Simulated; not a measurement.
# Neighbours in Nb₃Ga, shell by shell

Nb₃Ga, cubic, space group Pm3̄n (No. 223); a = 5.161 Å. This is the relaxed structure, by r²SCAN.

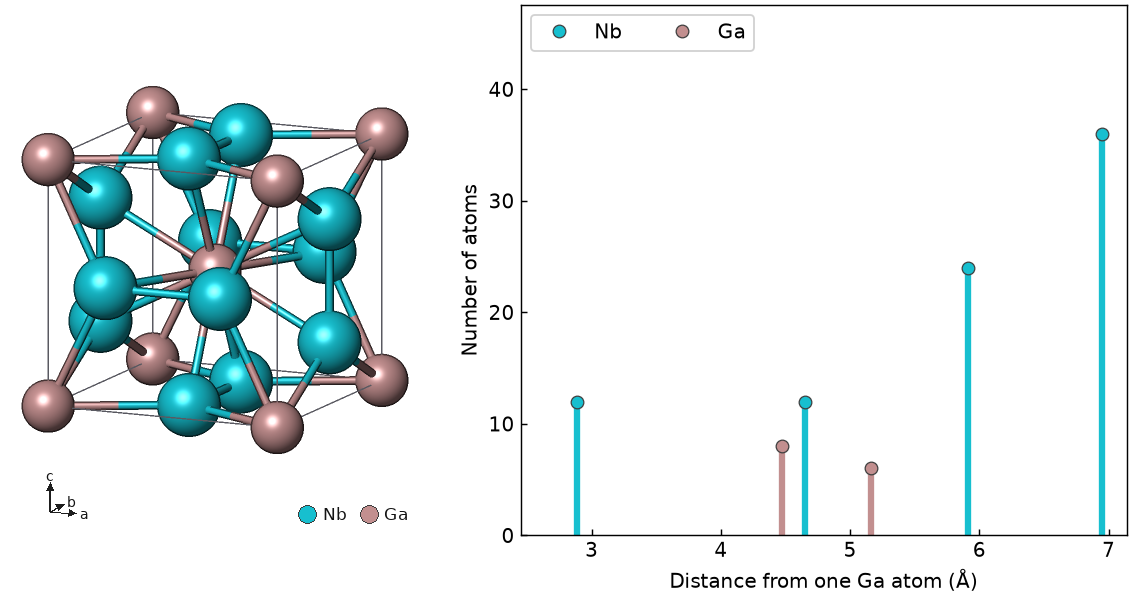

Counting outward from one Ga, the atoms come in shells: 12 Nb at 2.89 Å, 8 Ga at 4.47 Å, 12 Nb at 4.65 Å and 6 Ga at 5.16 Å. These are the distances at which a pair distribution function of the crystal peaks. The nearest other Ga atoms lie 4.47 Å away, 1.55 times as far as the first shell.

| distance (Å) | element | atoms |
| --- | --- | --- |
| 2.885 | Nb | 12 |
| 4.470 | Ga | 8 |
| 4.652 | Nb | 12 |
| 5.161 | Ga | 6 |
| 5.913 | Nb | 24 |
| 6.948 | Nb | 36 |

Run time: 29 s on 4 threads of Arm Neoverse V1, shared host (cell relaxation, r2SCAN, Nb3Ga, 8 atoms, k-mesh 6×6×6, cutoff 500 eV).
